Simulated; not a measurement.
# Bands of WS₂ along high-symmetry lines

Tungstenite (WS₂) (space group R3m, No. 160), with a = 3.131 Å and c = 17.899 Å. The plot shows bands computed with LDA (a plane-wave cutoff of 420 eV and 12 × 12 × 12 k-points). Dots are the computed points. Zero is the top of the valence band.

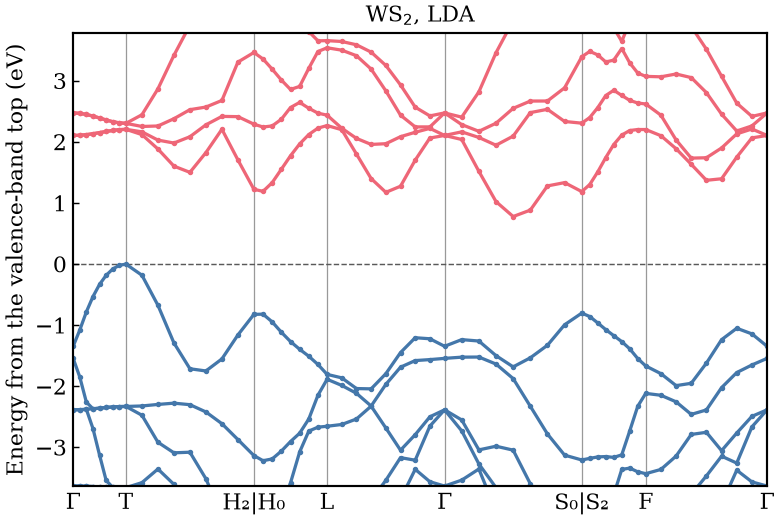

On the lines shown, the highest filled state is at T, the lowest empty one between S₀ and Γ (about 50 % of the way from S₀). That makes an indirect gap of 0.78 eV. Vertical transitions start at 1.99 eV, at S₀. No spin–orbit coupling is included, which for W changes the bands noticeably.

| point | highest filled (eV) | lowest empty (eV) | difference (eV) |
| --- | --- | --- | --- |
| Γ | −1.35 | 2.11 | 3.45 |
| T | 0.00 | 2.21 | 2.21 |
| H₂ | −0.82 | 1.23 | 2.05 |
| H₀ | −0.82 | 1.23 | 2.05 |
| L | −1.80 | 2.27 | 4.07 |
| S₀ | −0.80 | 1.19 | 1.99 |
| S₂ | −0.80 | 1.19 | 1.99 |
| F | −1.67 | 2.20 | 3.87 |

Wall times of the underlying runs (LDA+D4, WS2, 3 atoms, k-mesh 12×12×12, cutoff 420 eV), all on 2 threads of AMD EPYC 9R45 (Zen 5), shared host:

| run | dense mesh | wall time |
| --- | --- | --- |
| SCF | – | 2.4 s |
| SCF, dense-mesh levels and bands, from a saved state | 18×18×18 | 8 s |
